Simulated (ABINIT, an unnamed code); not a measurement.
# Quasiparticle gap of PbI2 (P-3m1) in ABINIT, part 2 of 3

Wanted: ground state, empty states, screening and self-energy for PbI2 (P-3m1).

ABINIT 10.8.3; PBE and many-body steps on it, plane waves. Known limits of the many-body steps: not at the basis limit; exchange with frozen shells missing; no spin-orbit coupling; coarse k mesh.

So far. Step 2 (Ground state): The gap is direct, at (0.000, 0.000, 0.500).

## 3. Bands along the symmetry lines

Level of this step: DFT, PBE, plane waves, norm-conserving pseudopotentials (ABINIT).

The cheap functional maps the bands first; the places of the edges decide which points the dearer methods must see.

run.abi reads:

```
acell 3*1.0 Angstrom
rprim 
  4.554999999978 0.000000000005 0.000000000000
  -2.277499999993 3.944745714217 0.000000000000
  0.000000000000 0.000000000000 6.977000000000
ntypat 2
znucl 82 53
natom 3
typat 1 2 2
xred 
  0.000000000000 0.000000000000 0.000000000000
  0.333333333333 0.666666666667 0.265000000000
  0.666666666667 0.333333333333 0.735000000000
pp_dirpath "pseudos"
pseudos "Pb.upf, I.upf"
ecut 31
iscf -2
irdden 1
kptopt 0
nkpt 75
kpt 
  0.00000000 0.00000000 0.00000000
  0.06250000 0.00000000 0.00000000
  0.12500000 0.00000000 0.00000000
  0.18750000 0.00000000 0.00000000
  0.25000000 0.00000000 0.00000000
  0.31250000 0.00000000 0.00000000
  0.37500000 0.00000000 0.00000000
  0.43750000 0.00000000 0.00000000
  0.50000000 0.00000000 0.00000000
  0.47916667 0.04166667 0.00000000
  0.45833333 0.08333333 0.00000000
  0.43750000 0.12500000 0.00000000
  0.41666666 0.16666666 0.00000000
  0.39583333 0.20833333 0.00000000
  0.37500000 0.25000000 0.00000000
  0.35416666 0.29166666 0.00000000
  0.33333333 0.33333333 0.00000000
  0.29166666 0.29166666 0.00000000
  0.25000000 0.25000000 0.00000000
  0.20833333 0.20833333 0.00000000
  0.16666666 0.16666666 0.00000000
  0.12500000 0.12500000 0.00000000
  0.08333333 0.08333333 0.00000000
  0.04166667 0.04166667 0.00000000
  0.00000000 0.00000000 0.00000000
  0.00000000 0.00000000 0.06250000
  0.00000000 0.00000000 0.12500000
  0.00000000 0.00000000 0.18750000
  0.00000000 0.00000000 0.25000000
  0.00000000 0.00000000 0.31250000
  0.00000000 0.00000000 0.37500000
  0.00000000 0.00000000 0.43750000
  0.00000000 0.00000000 0.50000000
  0.06250000 0.00000000 0.50000000
  0.12500000 0.00000000 0.50000000
  0.18750000 0.00000000 0.50000000
  0.25000000 0.00000000 0.50000000
  0.31250000 0.00000000 0.50000000
  0.37500000 0.00000000 0.50000000
  0.43750000 0.00000000 0.50000000
  0.50000000 0.00000000 0.50000000
  0.47916667 0.04166667 0.50000000
  0.45833333 0.08333333 0.50000000
  0.43750000 0.12500000 0.50000000
  0.41666666 0.16666666 0.50000000
  0.39583333 0.20833333 0.50000000
  0.37500000 0.25000000 0.50000000
  0.35416666 0.29166666 0.50000000
  0.33333333 0.33333333 0.50000000
  0.29166666 0.29166666 0.50000000
  0.25000000 0.25000000 0.50000000
  0.20833333 0.20833333 0.50000000
  0.16666666 0.16666666 0.50000000
  0.12500000 0.12500000 0.50000000
  0.08333333 0.08333333 0.50000000
  0.04166667 0.04166667 0.50000000
  0.00000000 0.00000000 0.50000000
  0.50000000 0.00000000 0.50000000
  0.50000000 0.00000000 0.43750000
  0.50000000 0.00000000 0.37500000
  0.50000000 0.00000000 0.31250000
  0.50000000 0.00000000 0.25000000
  0.50000000 0.00000000 0.18750000
  0.50000000 0.00000000 0.12500000
  0.50000000 0.00000000 0.06250000
  0.50000000 -0.00000000 0.00000000
  0.33333333 0.33333333 0.50000000
  0.33333333 0.33333333 0.43750000
  0.33333333 0.33333333 0.37500000
  0.33333333 0.33333333 0.31250000
  0.33333333 0.33333333 0.25000000
  0.33333333 0.33333333 0.18750000
  0.33333333 0.33333333 0.12500000
  0.33333333 0.33333333 0.06250000
  0.33333333 0.33333333 0.00000000
istwfk *1
nband 21
nbdbuf 2
tolwfr 1e-08
nstep 40
prtwf 0
prtvol 0
indata_prefix "in"
outdata_prefix "out"
tmpdata_prefix "tmp"
```

Run with:

```bash
> OMP_NUM_THREADS=1 mpirun -n 4 abinit run.abi > log
```

Numbers of over 12 decimals in the logs are rounded to 6 here.

Output:

```text
.Version 10.8.3 of ABINIT. v10.8.2 released Aug 2026.

 Symmetries : space group P-3 m 1 (#164); Bravais hP (primitive hexag.)
[... echo of the input left out ...]
== DATASET  1 ==================================================================
-   mpi_nproc: 4, omp_nthreads: 1 (-1 if OMP is not activated)

--- !DatasetInfo
iteration_state: {dtset: 1, }
dimensions: {natom: 3, nkpt: 75, mband: 21, nsppol: 1, nspinor: 1, nspden: 1, mpw: 7018, }
cutoff_energies: {ecut:  31.0, pawecutdg:  -1.0, }
electrons: {nelect:   2.80000000E+01, charge:   0.00000000E+00, occopt:   1.00000000E+00, tsmear:   1.00000000E-02, }

 Real(R)+Recip(G) space primitive vectors, cartesian coordinates (Bohr,Bohr^-1):
 R(1)=  8.6077025  0.0000000  0.0000000  G(1)=  0.1161750  0.0670737  0.0000000
 R(2)= -4.3038513  7.4544890  0.0000000  G(2)=  0.0000000  0.1341474  0.0000000
 R(3)=  0.0000000  0.0000000 13.1846192  G(3)=  0.0000000  0.0000000  0.0758460
 Unit cell volume ucvol=  8.4600459E+02 bohr^3
 Angles (23,13,12)=  9.00000000E+01  9.00000000E+01  1.20000000E+02 degrees

 getcut: wavevector=  0.0000  0.0000  0.0000  ngfft=  45  45  72
         ecut(hartree)=     31.000   => boxcut(ratio)=   2.03948

--- Pseudopotential description ------------------------------------------------
- Pb Generated using ONCVPSP code by D. R. Hamann
- 82.00000  14.00000  171031                  znucl, zion, pspdat
12 -101130 2 -1 1678                          pspcod,pspxc,lmax,lloc,mmax
     nproj     2     2     2
  pspatm : epsatm=   44.51699805
         --- l  ekb(1:nproj) -->
             0    6.252189    1.204459
             1    4.269705    0.573330
             2   -3.257075   -0.848448
 pspatm: atomic psp has been read  and splines computed

- I Generated using ONCVPSP code by D. R. Hamann
- 53.00000   7.00000  171031                  znucl, zion, pspdat
12 -101130 2 -1 1196                          pspcod,pspxc,lmax,lloc,mmax
     nproj     2     2     2
  pspatm : epsatm=   19.17056757
         --- l  ekb(1:nproj) -->
[...]
pspatm: atomic psp has been read  and splines computed

--------------------------------------------------------------------------------

================================================================================
 prteigrs : about to open file out_EIG
 Non-SCF case, kpt    1 (  0.00000  0.00000  0.00000), residuals and eigenvalues=
  3.49E-09  8.01E-09  1.84E-09  2.38E-09  4.49E-09  6.79E-09  2.49E-09  6.32E-09
  6.90E-09  2.51E-09  7.15E-09  6.43E-09  9.70E-09  3.68E-09  8.13E-09  2.28E-09
  3.71E-09  8.51E-09  7.44E-09  9.92E-07  9.87E-09
 -5.4378E-01 -5.4378E-01 -5.4329E-01 -5.4300E-01 -5.4300E-01 -4.0160E-01
 -3.7406E-01 -2.0577E-01  5.1201E-03  1.0159E-02  1.0159E-02  1.3424E-02
  1.3424E-02  2.1775E-02  1.3826E-01  1.7140E-01  1.7140E-01  2.8351E-01
[...]
Non-SCF case, kpt    2 (  0.06250  0.00000  0.00000), residuals and eigenvalues=
[...]
8.06E-09  7.29E-09  6.45E-09  2.73E-08  9.93E-05
[...]
Non-SCF case, kpt   74 (  0.33333  0.33333  0.06250), residuals and eigenvalues=
[...]
Non-SCF case, kpt   75 (  0.33333  0.33333  0.00000), residuals and eigenvalues=
[...]
-3.7122E-01 -2.2817E-01 -4.5193E-02 -4.5193E-02 -3.7775E-02 -1.1822E-02
 -1.1822E-02  2.2222E-02  2.0635E-01  2.0635E-01  2.1645E-01  2.8399E-01
[...]
--- !ResultsGS
iteration_state: {dtset: 1, }
comment   : Summary of ground state results
lattice_vectors:
- [  8.6077025,   0.0000000,   0.0000000, ]
- [ -4.3038513,   7.4544890,   0.0000000, ]
- [  0.0000000,   0.0000000,  13.1846192, ]
lattice_lengths: [   8.60770,    8.60770,   13.18462, ]
lattice_angles: [ 90.000,  90.000, 120.000, ] # degrees, (23, 13, 12)
lattice_volume:   8.4600459E+02
convergence: {deltae:  0.000E+00, res2:  0.000E+00, residm:  9.969E-09, diffor:  0.000E+00, }
etotal    :  -9.63288437E+01
entropy   :   0.00000000E+00
fermie    :   4.77435820E-02
cartesian_stress_tensor: null
pressure_GPa: null
xred      :
- [  0.0000E+00,   0.0000E+00,   0.0000E+00, Pb]
- [  3.3333E-01,   6.6667E-01,   2.6500E-01,  I]
- [  6.6667E-01,   3.3333E-01,   7.3500E-01,  I]
cartesian_forces: null
force_length_stats: {min: null, max: null, mean: null, }

 Integrated electronic density in atomic spheres:
 ------------------------------------------------
 Atom  Sphere_radius  Integrated_density
[...]
================================================================================

 ----iterations are completed or convergence reached----

 Mean square residual over all n,k,spin=   51.763E-10; max=  99.689E-10
 reduced coordinates (array xred) for    3 atoms
[...]
0.333333333333      0.666666666667      0.265000000000
       0.666666666667      0.333333333333      0.735000000000

 cartesian coordinates (angstrom) at end:
    1      0.000000     0.000000     0.000000
    2     -2.67e-12     2.629830     1.848905
    3      2.277500     1.314915     5.128095
 length scales=  1.889726125908  1.889726125908  1.889726125908 bohr
              =  1.000000000000  1.000000000000  1.000000000000 angstroms
 prteigrs : about to open file out_EIG
 Eigenvalues (hartree) for nkpt=  75  k points:
 kpt#   1, nband= 21, wtk=  1.00000, kpt=  0.0000  0.0000  0.0000 (reduced coord)
[...]
kpt#   2, nband= 21, wtk=  1.00000, kpt=  0.0625  0.0000  0.0000 (reduced coord)
[...]
kpt#   3, nband= 21, wtk=  1.00000, kpt=  0.1250  0.0000  0.0000 (reduced coord)
[...]
kpt#  74, nband= 21, wtk=  1.00000, kpt=  0.3333  0.3333  0.0625 (reduced coord)
[...]
0.21588    0.28454    0.31284    0.31284    0.38633
 kpt#  75, nband= 21, wtk=  1.00000, kpt=  0.3333  0.3333  0.0000 (reduced coord)
  -0.54450   -0.54450   -0.54289   -0.54289   -0.54279   -0.37122   -0.37122   -0.22817
  -0.04519   -0.04519   -0.03778   -0.01182   -0.01182    0.02222    0.20635    0.20635
   0.21645    0.28399    0.31208    0.31208    0.38579

== END DATASET(S) ==============================================================
================================================================================

 -outvars: echo values of variables after computation  --------
            nband          21
             nkpt          75
          spgroup         164
 [... the other variables as echoed above ...]

 Calculation completed.
```

Numbers from this step:

```yaml
gap: 2.221 eV
k_of_the_valence_top: 0, 0, 0.5
k_of_the_conduction_bottom: 0, 0, 0.5
least_direct_gap: 2.221 eV
```

The gap is 2.221 eV, as in the run before at this level.

Electronic bands along the path, in eV, zero at the top of the highest filled band:

```
    point  band 11  band 12  band 13  band 14  band 15  band 16  band 17  band 18
        Γ    -1.02    -0.93    -0.93    -0.71     2.46     3.37     3.37     6.42
        M    -2.10    -1.57    -0.78    -0.38     2.87     3.70     4.75     5.08
        K    -2.33    -1.62    -1.62    -0.69     4.32     4.32     4.59     6.43
        Γ    -1.02    -0.93    -0.93    -0.71     2.46     3.37     3.37     6.42
        A    -1.16    -0.76    -0.76     0.00     2.22     3.17     3.17     6.43
        L    -1.73    -1.35    -1.14    -0.66     3.24     3.74     4.17     5.82
        H    -2.68    -0.77    -0.77    -0.08     3.37     3.37     4.17     7.07
        A    -1.16    -0.76    -0.76     0.00     2.22     3.17     3.17     6.43
jump to L    -1.73    -1.35    -1.14    -0.66     3.24     3.74     4.17     5.82
        M    -2.10    -1.57    -0.78    -0.38     2.87     3.70     4.75     5.08
jump to H    -2.68    -0.77    -0.77    -0.08     3.37     3.37     4.17     7.07
        K    -2.33    -1.62    -1.62    -0.69     4.32     4.32     4.59     6.43
```

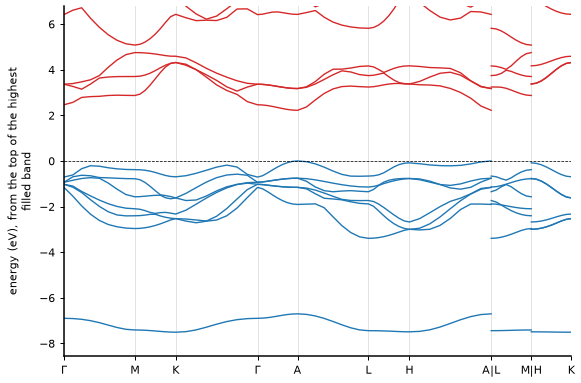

Electronic bands along the path; lines of filled and empty bands in two colours.

## 4. Empty states on the mesh, 3×3×2 mesh, 81 bands

The sums over transitions need many empty states on a uniform mesh; this step solves for them.

run.abi reads:

```
acell 3*1.0 Angstrom
rprim 
  4.554999999978 0.000000000005 0.000000000000
  -2.277499999993 3.944745714217 0.000000000000
  0.000000000000 0.000000000000 6.977000000000
ntypat 2
znucl 82 53
natom 3
typat 1 2 2
xred 
  0.000000000000 0.000000000000 0.000000000000
  0.333333333333 0.666666666667 0.265000000000
  0.666666666667 0.333333333333 0.735000000000
pp_dirpath "pseudos"
pseudos "Pb.upf, I.upf"
ecut 31
ngkpt 3 3 2
nshiftk 1
shiftk 0 0 0
kptopt 1
chksymbreak 0
iscf -2
irdden 1
istwfk *1
nband 81
nbdbuf 6
tolwfr 1e-09
nstep 60
prtvol 0
indata_prefix "in"
outdata_prefix "out"
tmpdata_prefix "tmp"
```

Output:

```text
.Version 10.8.3 of ABINIT. v10.8.2 released Aug 2026.

 Symmetries : space group P-3 m 1 (#164); Bravais hP (primitive hexag.)
[... echo of the input left out ...]
== DATASET  1 ==================================================================
-   mpi_nproc: 4, omp_nthreads: 1 (-1 if OMP is not activated)

--- !DatasetInfo
iteration_state: {dtset: 1, }
dimensions: {natom: 3, nkpt: 6, mband: 81, nsppol: 1, nspinor: 1, nspden: 1, mpw: 7018, }
cutoff_energies: {ecut:  31.0, pawecutdg:  -1.0, }
electrons: {nelect:   2.80000000E+01, charge:   0.00000000E+00, occopt:   1.00000000E+00, tsmear:   1.00000000E-02, }

 Real(R)+Recip(G) space primitive vectors, cartesian coordinates (Bohr,Bohr^-1):
 R(1)=  8.6077025  0.0000000  0.0000000  G(1)=  0.1161750  0.0670737  0.0000000
 R(2)= -4.3038513  7.4544890  0.0000000  G(2)=  0.0000000  0.1341474  0.0000000
 R(3)=  0.0000000  0.0000000 13.1846192  G(3)=  0.0000000  0.0000000  0.0758460
 Unit cell volume ucvol=  8.4600459E+02 bohr^3
 Angles (23,13,12)=  9.00000000E+01  9.00000000E+01  1.20000000E+02 degrees

 getcut: wavevector=  0.0000  0.0000  0.0000  ngfft=  45  45  72
         ecut(hartree)=     31.000   => boxcut(ratio)=   2.03948

--- Pseudopotential description ------------------------------------------------
- Pb Generated using ONCVPSP code by D. R. Hamann
- 82.00000  14.00000  171031                  znucl, zion, pspdat
12 -101130 2 -1 1678                          pspcod,pspxc,lmax,lloc,mmax
     nproj     2     2     2
  pspatm : epsatm=   44.51699805
         --- l  ekb(1:nproj) -->
             0    6.252189    1.204459
             1    4.269705    0.573330
             2   -3.257075   -0.848448
 pspatm: atomic psp has been read  and splines computed

- I Generated using ONCVPSP code by D. R. Hamann
- 53.00000   7.00000  171031                  znucl, zion, pspdat
12 -101130 2 -1 1196                          pspcod,pspxc,lmax,lloc,mmax
     nproj     2     2     2
  pspatm : epsatm=   19.17056757
         --- l  ekb(1:nproj) -->
[...]
pspatm: atomic psp has been read  and splines computed

--------------------------------------------------------------------------------

================================================================================
 prteigrs : about to open file out_EIG
 Non-SCF case, kpt    1 (  0.00000  0.00000  0.00000), residuals and eigenvalues=
  9.29E-11  2.01E-10  1.62E-10  1.19E-10  2.08E-10  4.52E-10  4.18E-10  2.07E-10
  8.63E-10  4.54E-10  8.50E-10  4.31E-10  7.23E-10  6.98E-10  3.77E-10  1.96E-10
  7.47E-10  6.92E-10  2.95E-10  6.37E-10  4.99E-10  6.23E-10  4.11E-10  8.14E-10
[...]
1.35E-04
 -5.4378E-01 -5.4378E-01 -5.4329E-01 -5.4300E-01 -5.4300E-01 -4.0160E-01
 -3.7406E-01 -2.0577E-01  5.1201E-03  1.0159E-02  1.0159E-02  1.3424E-02
  1.3424E-02  2.1775E-02  1.3826E-01  1.7140E-01  1.7140E-01  2.8351E-01
[...]
1.1775E+00  1.1775E+00  1.1923E+00  1.2160E+00  1.2160E+00  1.2185E+00
  1.2185E+00  1.2212E+00  1.2270E+00  1.2504E+00  1.2714E+00  1.2714E+00
[...]
prteigrs : prtvol=0 or 1, do not print more k-points.

--- !ResultsGS
iteration_state: {dtset: 1, }
comment   : Summary of ground state results
lattice_vectors:
- [  8.6077025,   0.0000000,   0.0000000, ]
- [ -4.3038513,   7.4544890,   0.0000000, ]
- [  0.0000000,   0.0000000,  13.1846192, ]
lattice_lengths: [   8.60770,    8.60770,   13.18462, ]
lattice_angles: [ 90.000,  90.000, 120.000, ] # degrees, (23, 13, 12)
lattice_volume:   8.4600459E+02
convergence: {deltae:  0.000E+00, res2:  0.000E+00, residm:  9.989E-10, diffor:  0.000E+00, }
etotal    :  -9.63288437E+01
entropy   :   0.00000000E+00
fermie    :   4.77435820E-02
cartesian_stress_tensor: null
pressure_GPa: null
xred      :
- [  0.0000E+00,   0.0000E+00,   0.0000E+00, Pb]
- [  3.3333E-01,   6.6667E-01,   2.6500E-01,  I]
- [  6.6667E-01,   3.3333E-01,   7.3500E-01,  I]
cartesian_forces: null
force_length_stats: {min: null, max: null, mean: null, }

 Integrated electronic density in atomic spheres:
 ------------------------------------------------
 Atom  Sphere_radius  Integrated_density
[...]
================================================================================

 ----iterations are completed or convergence reached----

 Mean square residual over all n,k,spin=   52.185E-11; max=  99.894E-11
 reduced coordinates (array xred) for    3 atoms
[...]
0.333333333333      0.666666666667      0.265000000000
       0.666666666667      0.333333333333      0.735000000000

 cartesian coordinates (angstrom) at end:
    1      0.000000     0.000000     0.000000
    2     -2.67e-12     2.629830     1.848905
    3      2.277500     1.314915     5.128095
 length scales=  1.889726125908  1.889726125908  1.889726125908 bohr
              =  1.000000000000  1.000000000000  1.000000000000 angstroms
 prteigrs : about to open file out_EIG
 Eigenvalues (hartree) for nkpt=   6  k points:
 kpt#   1, nband= 81, wtk=  0.05556, kpt=  0.0000  0.0000  0.0000 (reduced coord)
[...]
1.16214    1.16214    1.17753    1.17753    1.19231    1.21600    1.21600    1.21845
   1.21845    1.22122    1.22696    1.25035    1.27142    1.27142    1.29899    1.29913
   1.31014
 prteigrs : prtvol=0 or 1, do not print more k-points.

== END DATASET(S) ==============================================================
================================================================================

 -outvars: echo values of variables after computation  --------
            nband          81
             nkpt           6
          spgroup         164
 [... the other variables as echoed above ...]

 Calculation completed.
```

This step gave:

| Property | Result |
| --- | --- |
| gap | 2.221 eV |
| k of the valence top | 0, 0, 0.5 |
| k of the conduction bottom | 0, 0, 0.5 |
| least direct gap | 2.221 eV |
| k points computed | 6 |
| lowest point of the top converged band, above the valence top | 32.09 eV |

On this mesh the gap is 2.221 eV.

## 5. Screening, 3×3×2 mesh, 75 bands, screening to 98 eV

The RPA dielectric matrix is built and inverted for each q.

This step: RPA screening on PBE, plane waves, norm-conserving pseudopotentials.

Edit run.abi of step 4 so:

```diff
@@ -21,10 +21,11 @@
 chksymbreak 0
-iscf -2
-irdden 1
 istwfk *1
-nband 81
-nbdbuf 6
-tolwfr 1e-09
-nstep 60
-prtvol 0
+occopt 1
+irdwfk 1
+optdriver 3
+nband 75
+ecuteps 3.6
+inclvkb 2
+awtr 1
+symchi 1
 indata_prefix "in"
```

Output:

```text
.Version 10.8.3 of ABINIT. v10.8.2 released Aug 2026.

 Symmetries : space group P-3 m 1 (#164); Bravais hP (primitive hexag.)
[... echo of the input left out ...]
== DATASET  1 ==================================================================
-   mpi_nproc: 4, omp_nthreads: 1 (-1 if OMP is not activated)

--- !DatasetInfo
iteration_state: {dtset: 1, }
dimensions: {natom: 3, nkpt: 6, mband: 75, nsppol: 1, nspinor: 1, nspden: 1, mpw: 7018, }
cutoff_energies: {ecut:  31.0, pawecutdg:  -1.0, }
electrons: {nelect:   2.80000000E+01, charge:   0.00000000E+00, occopt:   1.00000000E+00, tsmear:   1.00000000E-02, }

 SCREENING: Calculation of the susceptibility and dielectric matrices

 Based on a program developped by R.W. Godby, V. Olevano, G. Onida, and L. Reining.
 Incorporated in ABINIT by V. Olevano, G.-M. Rignanese, and M. Torrent.
.Using double precision arithmetic ; gwpc =  8

[... cell and pseudopotentials left out ...]
--------------------------------------------------------------------------------

 ==== K-mesh for the wavefunctions ====
 Number of points in the irreducible wedge :     6
[... list of points left out ...]
 Together with 12 symmetry operations and time-reversal symmetry
 yields    18 points in the full Brillouin Zone.

 ==== Q-mesh for the screening function ====
 Number of points in the irreducible wedge :     6
[... list of points left out ...]
 Together with 12 symmetry operations and time-reversal symmetry
 yields    18 points in the full Brillouin Zone.

 setmesh: FFT mesh size selected  =    25x   25x   45
          total number of points  =        28125

 vcoul_init : cutoff-mode = AUXILIARY_FUNCTION
 q-points for optical limit:   1
     1)      0.000010    0.000020    0.000030

- screening: taking advantage of time-reversal symmetry
- Maximum band index for partially occupied states nbvw = 14
- Remaining bands to be divided among processors   nbcw = 61
- Number of bands treated by each node ~15

 Number of electrons calculated from density =   28.0000; Expected =   28.0000
 average of density, n =  0.033097
 r_s =    1.9322
 omega_plasma =   17.5488 [eV]

 calculating chi0 at frequencies [eV] :
  1    0.000000E+00    0.000000E+00
  2    0.000000E+00    1.754883E+01

--------------------------------------------------------------------------------
  q-point number  1        q = ( 0.000000, 0.000000, 0.000000) [r.l.u.]
--------------------------------------------------------------------------------
[... chi0 elements left out ...]
 For q-point:  0.000010 0.000020 0.000030
  dielectric constant =   6.1236
  dielectric constant without local fields =   7.6518

  Average fulfillment of the sum rule on Im[epsilon] for q-point    1 :     69.67  [%]
[... wings left out ...]
  q-point number  2        q = ( 0.333333, 0.000000, 0.000000) [r.l.u.]
--------------------------------------------------------------------------------
[... chi0 elements left out ...]
  Average fulfillment of the sum rule on Im[epsilon] for q-point    2 :     79.37  [%]

 [... 4 further q-points ...]
```

Numbers from this step:

- ε∞ with local fields, on this mesh, along the program's q direction: 6.124
- the same without local fields: 7.652
- plasma frequency: 17.55 eV
- plane waves in the screening matrix: 287

Local fields lower ε∞ by 20 %. On a Γ-centred mesh this coarse the value itself is usually too large, while a short band sum pulls it down.

[end of part 2 of 3]

[Paths, hosts, dates, memory and timing lines, banners, echoed tables and standing remarks are left out of the program output.]

[Logs are printed without paths, hosts, clocks, repeated set-up lines and the standing remarks that a program may print on its own settings, such as how far it seeks lower states.]

[Runs of the session that timed out or met a known fault of the program may be left out.]

[Hosts, paths, dates, database ids (printed as entryN), source tags and the programs' standing remarks are cut or masked in the printed files.]

[G0W0 gaps are taken among the corrected bands and points alone; a level outside them can change the order at an edge.]

[Where the unnamed code stands beside ABINIT at settings called matched, ABINIT's density can come from a denser mesh and the files from another edition; pairs whose starting gaps differed by over 0.03 eV were left out, so agreement reads better than it is.]
